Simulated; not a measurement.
**C₄H₉ClGeO: single points with varied inputs**

How do the results and run time of C₄H₉ClGeO respond when the settings are drawn wide?

Method: the settings change from run to run; program: unnamed code, Gaussian basis.

**1. The molecule**

The geometry comes from an earlier relaxation with PBE0-D4 in a triple-zeta def2 set; it is a stationary point, not always the lowest conformer.

SMILES `CC(C)(C)[O][Ge][Cl]`, 16 atoms, charge 0, spin multiplicity 1.

Atoms are counted from 1 here; the program's logs count them from 0.

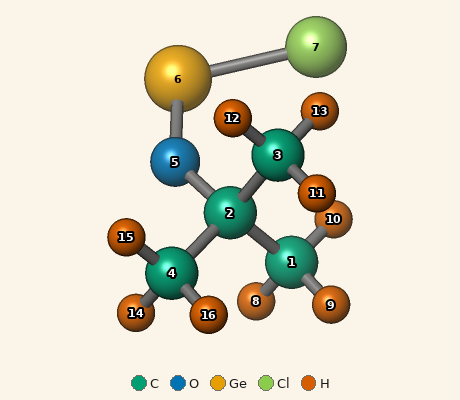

The geometry (carbon teal, oxygen blue, germanium amber, chlorine green, hydrogen orange); atoms are numbered from 1 in the order of the file.

**2. B3LYP5/x2c-TZVPPall**

This run has the search for lower states set to full.

in.yaml

```yaml
crystal:
  periodic: [false, false, false]
  atoms:
    - {symbol: C, position_ang: [-0.378902, -0.728772, -1.151209]}
    - {symbol: C, position_ang: [-0.143652, -0.050216, 0.189091]}
    - {symbol: C, position_ang: [1.331659, 0.246386, 0.407282]}
    - {symbol: C, position_ang: [-0.689482, -0.903574, 1.322232]}
    - {symbol: O, position_ang: [-0.887942, 1.175868, 0.238765]}
    - {symbol: Ge, position_ang: [-1.031850, 2.724144, -0.572558]}
    - {symbol: Cl, position_ang: [0.491890, 2.650418, -2.198122]}
    - {symbol: H, position_ang: [-1.447008, -0.897794, -1.305296]}
    - {symbol: H, position_ang: [0.127262, -1.696460, -1.177433]}
    - {symbol: H, position_ang: [0.003792, -0.118873, -1.970261]}
    - {symbol: H, position_ang: [1.902012, -0.684653, 0.441348]}
    - {symbol: H, position_ang: [1.474190, 0.769121, 1.355751]}
    - {symbol: H, position_ang: [1.729556, 0.863451, -0.399048]}
    - {symbol: H, position_ang: [-1.756681, -1.084783, 1.180669]}
    - {symbol: H, position_ang: [-0.549800, -0.397729, 2.279522]}
    - {symbol: H, position_ang: [-0.175035, -1.866542, 1.359266]}
basis:
  gaussian: {orbitals: x2c-TZVPPall}
hamiltonian: {xc: {name: B3LYP5}}
scf: {lower_state_search: full}
```

The run is started by

```bash
dft run in.yaml --threads 4 --pin off --events-out ev --progress --plain --max-ram 66560MiB --backend cuda --devices 0, --max-vram 37GiB
```

The program printed:

```text
Functional definition: B3LYP5
  name "B3LYP5"
  cite "Stephens, Devlin, Chabalowski & Frisch, J. Phys. Chem. 98, 11623 (1994) doi:10.1021/j100096a001"
  cite "Becke, Phys. Rev. A 38, 3098 (1988) doi:10.1103/PhysRevA.38.3098"
  cite "Lee, Yang & Parr, Phys. Rev. B 37, 785 (1988) doi:10.1103/PhysRevB.37.785"
  cite "Vosko, Wilk & Nusair, Can. J. Phys. 58, 1200 (1980) doi:10.1139/p80-159"
  parameter a0 = 0.2
  parameter ax = 0.72
  parameter ac = 0.81
  exchange = (1 - a0 - ax)*slater_x + ax*b88_x + a0*exact_x
  correlation = (1 - ac)*vwn5_c + ac*lyp_c
2116 factors; their error is unknown
mean field evaluation 1: about -75998.0692 eV, gradient 9.0e1 eV
mean field evaluation 2: about -75914.1959 eV, gradient 2.0e2 eV
mean field evaluation 4: about -76015.3075 eV, gradient 1.2e1 eV
mean field evaluation 8: about -76015.5829 eV, gradient 3.6e-1 eV
mean field evaluation 16: about -76015.6955 eV, gradient 4.0e-3 eV
mean field -76015.69549824 eV, -2793.5252842714 hartree, gradient 4.0e-5 eV, S^2 0.000000; 0 other end points of the search recorded, 0 dependent functions left out
reference -76015.69581875 eV, -2793.5252960499 hartree; 45, 45 occupied and 326, 326 virtual orbitals, 2116 factors
Total energy: -76015.69581875 eV, -2793.5252960499 hartree
Relativity: scalar
```

It took 6.5 s on 1 × H100 (card shared with other runs) with 4 threads of AMD EPYC 7R13, shared host; peak host memory 0.88 GiB.

**3. r2SCAN0/cc-pVTZ**

Options: a grid of angular degree 23, D3(BJ) with three-body dispersion.

Edit in.yaml of step 2 so:

```diff
@@ -20,4 +20,4 @@
 basis:
-  gaussian: {orbitals: x2c-TZVPPall}
-hamiltonian: {xc: {name: B3LYP5}}
-scf: {lower_state_search: full}
+  gaussian: {orbitals: cc-pVTZ, final_grid: {core_spheres: 8, valence_spheres: 7, degree: 23}}
+hamiltonian: {xc: {name: r2SCAN0}, dispersion: d3bjatm}
+output: {forces: true}
```

Same command.

The program printed, cut to the lines that bear on the results:

```text
Functional definition: r2SCAN0
  name "r2SCAN0"
  cite "Bursch, Neugebauer, Ehlert & Grimme, J. Chem. Phys. 156, 134105 (2022) doi:10.1063/5.0086040"
  cite "Furness, Kaplan, Ning, Perdew & Sun, J. Phys. Chem. Lett. 11, 8208 (2020) doi:10.1021/acs.jpclett.0c02405"
  cite "Furness, Kaplan, Ning, Perdew & Sun, J. Phys. Chem. Lett. 11, 9248 (2020) doi:10.1021/acs.jpclett.0c03077"
  parent r2scan
[...]
2112 factors; their error is unknown
[...]
mean field -75382.91419705 eV, -2770.2710003673 hartree, gradient 1.9e-5 eV, S^2 0.000000; 0 other end points of the search recorded, 0 dependent functions left out
[...]
reference -75382.91420885 eV, -2770.2710008009 hartree; 45, 45 occupied and 308, 308 virtual orbitals, 2112 factors
Total energy: -75383.07380871 eV, -2770.2768659876 hartree
Atom 0 at    -0.378902    -0.728772    -1.151209 Å, force    -0.012527    -0.037350    -0.089377 eV/Å
[...]
Atom 6 at     0.491890     2.650418    -2.198122 Å, force    -0.065412    -0.012267     0.079416 eV/Å
Atom 7 at    -1.447008    -0.897794    -1.305296 Å, force     0.170202     0.033217     0.032604 eV/Å
Atom 8 at     0.127262    -1.696460    -1.177433 Å, force    -0.080793     0.154075     0.005000 eV/Å
Atom 9 at     0.003792    -0.118873    -1.970261 Å, force    -0.067135    -0.089337     0.152461 eV/Å
Atom 10 at     1.902012    -0.684653     0.441348 Å, force    -0.091626     0.147833    -0.005141 eV/Å
Atom 11 at     1.474190     0.769121     1.355751 Å, force    -0.032546    -0.083367    -0.151986 eV/Å
Atom 12 at     1.729556     0.863451    -0.399048 Å, force    -0.086816    -0.099844     0.134553 eV/Å
Atom 13 at    -1.756681    -1.084783     1.180669 Å, force     0.176991     0.035878     0.016776 eV/Å
Atom 14 at    -0.549800    -0.397729     2.279522 Å, force    -0.020520    -0.076493    -0.163238 eV/Å
Atom 15 at    -0.175035    -1.866542     1.359266 Å, force    -0.079189     0.160384    -0.013000 eV/Å
Dipole moment:    -0.111666    -0.223641     0.262356 e Å
```

Wall time 8 s (1 × H100 (card shared with other runs) with 4 threads of AMD EPYC 7R13, shared host); peak host memory 0.99 GiB.

Largest force 0.364 eV/Å, dipole 1.74 D.

**4. PBE-QIDH/aug-cc-pVTZ**

Options: atoms shaken by 0.08 Å.

in.yaml

```yaml
crystal:
  periodic: [false, false, false]
  atoms:
    - {symbol: C, position_ang: [-0.349733, -0.777662, -1.297060]}
    - {symbol: C, position_ang: [-0.195276, 0.028210, 0.227937]}
    - {symbol: C, position_ang: [1.321266, 0.332019, 0.389944]}
    - {symbol: C, position_ang: [-0.629360, -0.851192, 1.408746]}
    - {symbol: O, position_ang: [-0.820698, 1.179127, 0.227501]}
    - {symbol: Ge, position_ang: [-1.049351, 2.671542, -0.509473]}
    - {symbol: Cl, position_ang: [0.659721, 2.782744, -2.091452]}
    - {symbol: H, position_ang: [-1.346246, -0.826519, -1.377490]}
    - {symbol: H, position_ang: [0.089216, -1.758759, -1.196625]}
    - {symbol: H, position_ang: [0.133014, -0.114245, -2.113377]}
    - {symbol: H, position_ang: [1.741656, -0.595667, 0.354079]}
    - {symbol: H, position_ang: [1.318249, 0.754068, 1.379764]}
    - {symbol: H, position_ang: [1.713262, 0.841887, -0.423958]}
    - {symbol: H, position_ang: [-1.893390, -1.203018, 1.093554]}
    - {symbol: H, position_ang: [-0.597641, -0.309750, 2.276578]}
    - {symbol: H, position_ang: [-0.167250, -1.938901, 1.399570]}
basis:
  gaussian: {orbitals: aug-cc-pVTZ}
hamiltonian: {xc: {name: PBE-QIDH}}
```

Same command.

The program printed, cut to the lines that bear on the results:

```text
Functional definition: PBE-QIDH
  name "PBE-QIDH"
  cite "Brémond, Sancho-García, Pérez-Jiménez & Adamo, J. Chem. Phys. 141, 031101 (2014) doi:10.1063/1.4890314"
  cite "Perdew, Burke & Ernzerhof, Phys. Rev. Lett. 77, 3865 (1996) doi:10.1103/PhysRevLett.77.3865"
[...]
3132 factors; integrals over basis functions are off by at most 8.6e-4 eV
[...]
mean field -75341.78577132 eV, -2768.7595585995 hartree, gradient 1.9e-6 eV, S^2 0.000000; 0 other end points of the search recorded, 0 dependent functions left out
19 core orbitals not correlated: weight in the atoms' cores, before any rotation towards them, 1.000 or more for the frozen orbitals, at most 0.000 for the correlated occupied ones
reference -75341.78579442 eV, -2768.7595594485 hartree; 26, 26 occupied and 501, 501 virtual orbitals, 3132 factors
second order -41.04508846 eV of doubles, -0.00000000 eV of singles
Total energy: -75355.46749058 eV, -2769.2623525083 hartree
```

Wall time 13 s (1 × H100 (card shared with other runs) with 4 threads of AMD EPYC 7R13, shared host); peak host memory 4.2 GiB.

**5. RPA/def2-mTZVP**

Set apart from the defaults: density fitting with cc-pVTZ-jkfit.

in.yaml

```yaml
crystal:
  periodic: [false, false, false]
  atoms:
    - {symbol: C, position_ang: [-0.378902, -0.728772, -1.151209]}
    - {symbol: C, position_ang: [-0.143652, -0.050216, 0.189091]}
    - {symbol: C, position_ang: [1.331659, 0.246386, 0.407282]}
    - {symbol: C, position_ang: [-0.689482, -0.903574, 1.322232]}
    - {symbol: O, position_ang: [-0.887942, 1.175868, 0.238765]}
    - {symbol: Ge, position_ang: [-1.031850, 2.724144, -0.572558]}
    - {symbol: Cl, position_ang: [0.491890, 2.650418, -2.198122]}
    - {symbol: H, position_ang: [-1.447008, -0.897794, -1.305296]}
    - {symbol: H, position_ang: [0.127262, -1.696460, -1.177433]}
    - {symbol: H, position_ang: [0.003792, -0.118873, -1.970261]}
    - {symbol: H, position_ang: [1.902012, -0.684653, 0.441348]}
    - {symbol: H, position_ang: [1.474190, 0.769121, 1.355751]}
    - {symbol: H, position_ang: [1.729556, 0.863451, -0.399048]}
    - {symbol: H, position_ang: [-1.756681, -1.084783, 1.180669]}
    - {symbol: H, position_ang: [-0.549800, -0.397729, 2.279522]}
    - {symbol: H, position_ang: [-0.175035, -1.866542, 1.359266]}
basis:
  gaussian: {orbitals: def2-mTZVP, fitting: {mean_field: cc-pVTZ-jkfit}}
hamiltonian: {xc: {name: HF}}
correlation: {method: rpa}
```

The run is started by

```bash
dft run in.yaml --threads 4 --pin off --events-out ev --progress --plain --max-ram 66560MiB --backend cpu
```

The program printed:

```text
Functional definition: HF
  name "HF"
  cite "Fock, Z. Phys. 61, 126 (1930) doi:10.1007/BF01340294"
  parent pbe
  exchange = exact_x
  correlation = 0
993 factors; integrals over basis functions are off by at most 1.1e-1 eV
mean field evaluation 1: about -75276.5030 eV, gradient 4.9e1 eV
mean field evaluation 2: about -75280.8316 eV, gradient 3.0e1 eV
mean field evaluation 4: about -75282.5877 eV, gradient 2.1e0 eV
mean field evaluation 8: about -75282.6047 eV, gradient 1.9e-6 eV
mean field -75282.60470191 eV, -2766.5846944129 hartree, gradient 1.9e-6 eV, S^2 0.000000; 0 other end points of the search recorded, 0 dependent functions left out
19 core orbitals not correlated: weight in the atoms' cores, before any rotation towards them, 1.000 or more for the frozen orbitals, at most 0.000 for the correlated occupied ones
reference -75282.60470191 eV, -2766.5846944129 hartree; 26, 26 occupied and 140, 140 virtual orbitals, 993 factors
Total energy: -75315.88604270 eV, -2767.8077611282 hartree
```

Wall time 2.2 s (4 threads of AMD EPYC 7R13, shared host); peak memory 0.46 GiB.

**6. B97M-V/aug-cc-pVDZ**

Options: density fitting with cc-pVTZ-jkfit, high accuracy.

Edit in.yaml of step 5 so:

```diff
@@ -20,4 +20,5 @@
 basis:
-  gaussian: {orbitals: def2-mTZVP, fitting: {mean_field: cc-pVTZ-jkfit}}
-hamiltonian: {xc: {name: HF}}
-correlation: {method: rpa}
+  gaussian: {orbitals: aug-cc-pVDZ, fitting: {mean_field: cc-pVTZ-jkfit}}
+hamiltonian: {xc: {name: B97M-V}}
+accuracy: high
+output: {forces: true}
```

Same command.

The program printed, cut to the lines that bear on the results:

```text
Functional definition: B97M-V
  name "B97M-V"
  cite "Mardirossian & Head-Gordon, J. Chem. Phys. 142, 074111 (2015) doi:10.1063/1.4907719"
  cite "Becke, J. Chem. Phys. 107, 8554 (1997) doi:10.1063/1.475007"
  cite "Vydrov & Van Voorhis, J. Chem. Phys. 133, 244103 (2010) doi:10.1063/1.3521275"
  # Of w^i u^j: cxij and so on, Table III.
[...]
  gx(w, u) = cx00 + cx01*u + cx02*u^2 + (cx10 + cx11*u)*w
  gss(w, u) = css00 + css02*u^2 + css10*w + (css32*w^3 + css42*w^4)*u^2
  gos(w, u) = cos00 + cos01*u + cos03*u^3 + cos10*w + cos32*w^3*u^2
[...]
      + integral(e_c_pw_mod_opposite_spin*gos(b97_w_opposite, b97_u_opposite)) + vv10(b, c)
993 factors; integrals over basis functions are off by at most 2.4e-1 eV
[...]
mean field -75370.90493802 eV, -2769.8296682380 hartree, gradient 3.6e-8 eV, S^2 0.000000; 0 other end points of the search recorded, 0 dependent functions left out
[...]
Atom 6 at     0.491890     2.650418    -2.198122 Å, force     0.250895    -0.006377    -0.271257 eV/Å
Atom 7 at    -1.447008    -0.897794    -1.305296 Å, force    -0.046380    -0.011640    -0.013424 eV/Å
Atom 8 at     0.127262    -1.696460    -1.177433 Å, force     0.022091    -0.047302     0.002495 eV/Å
Atom 9 at     0.003792    -0.118873    -1.970261 Å, force     0.008384     0.007514    -0.029581 eV/Å
Atom 10 at     1.902012    -0.684653     0.441348 Å, force     0.024525    -0.046003     0.004686 eV/Å
Atom 11 at     1.474190     0.769121     1.355751 Å, force     0.014495     0.022406     0.042015 eV/Å
Atom 12 at     1.729556     0.863451    -0.399048 Å, force     0.021407     0.015328    -0.018034 eV/Å
Atom 13 at    -1.756681    -1.084783     1.180669 Å, force    -0.050688    -0.015698     0.004209 eV/Å
Atom 14 at    -0.549800    -0.397729     2.279522 Å, force     0.001144     0.013843     0.051345 eV/Å
Atom 15 at    -0.175035    -1.866542     1.359266 Å, force     0.023838    -0.038968    -0.001556 eV/Å
Dipole moment:    -0.112331    -0.220621     0.261194 e Å
```

It took 61 s on 4 threads of AMD EPYC 7R13, shared host; peak memory 1.2 GiB.

Largest force 0.590 eV/Å, dipole 1.73 D.

[end of part 1 of 2]
